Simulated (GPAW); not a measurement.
# Momentum dependence of losses in TiTe₂

TiTe₂, trigonal, space group P3̄m1 (No. 164), with a = 3.777 Å and c = 6.498 Å. GPAW computed the loss function with PBE in the random-phase approximation, with local fields, on 10 × 10 × 5 k-points and with Lorentzian lines of 0.30 eV full width. Each curve belongs to one momentum that the fast electron hands over, and is widened by a Gaussian of 0.8 eV, much as a spectrometer would do.

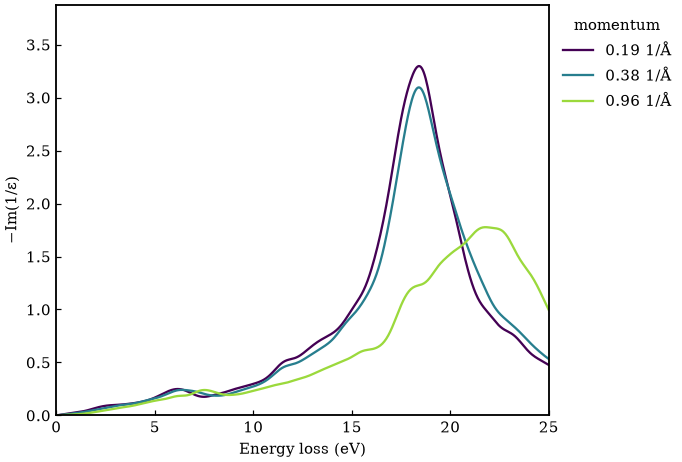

| momentum (1/Å) | highest point (eV) | its height |
| --- | --- | --- |
| 0.19 | 18.4 | 3.30 |
| 0.38 | 18.4 | 3.10 |
| 0.96 | 21.8 | 1.78 |

The highest point moves up with momentum, from 18.4 to 21.8 eV. Such a step can come from weight that passes from one maximum to another, rather than from one excitation that shifts. The momentum lies across the main axis.

Small ripples in the curves can come from the mesh.

Measured cost of this study's runs, whether or not they are used above (GPAW, PBE, TiTe2, 3 atoms, cutoff 500 eV), all on 1 thread of Arm Neoverse V1, shared host:

| run | k-mesh | local-field cutoff | wall time |
| --- | --- | --- | --- |
| SCF | 7×7×4 | – | 19 s |
| states at fixed density | 10×10×5 | – | 2.4 min |
| loss spectrum | 10×10×5 | 60 eV | 95 s |

Each time is that of one step. Some steps read the files of earlier runs, which need not all be listed here.
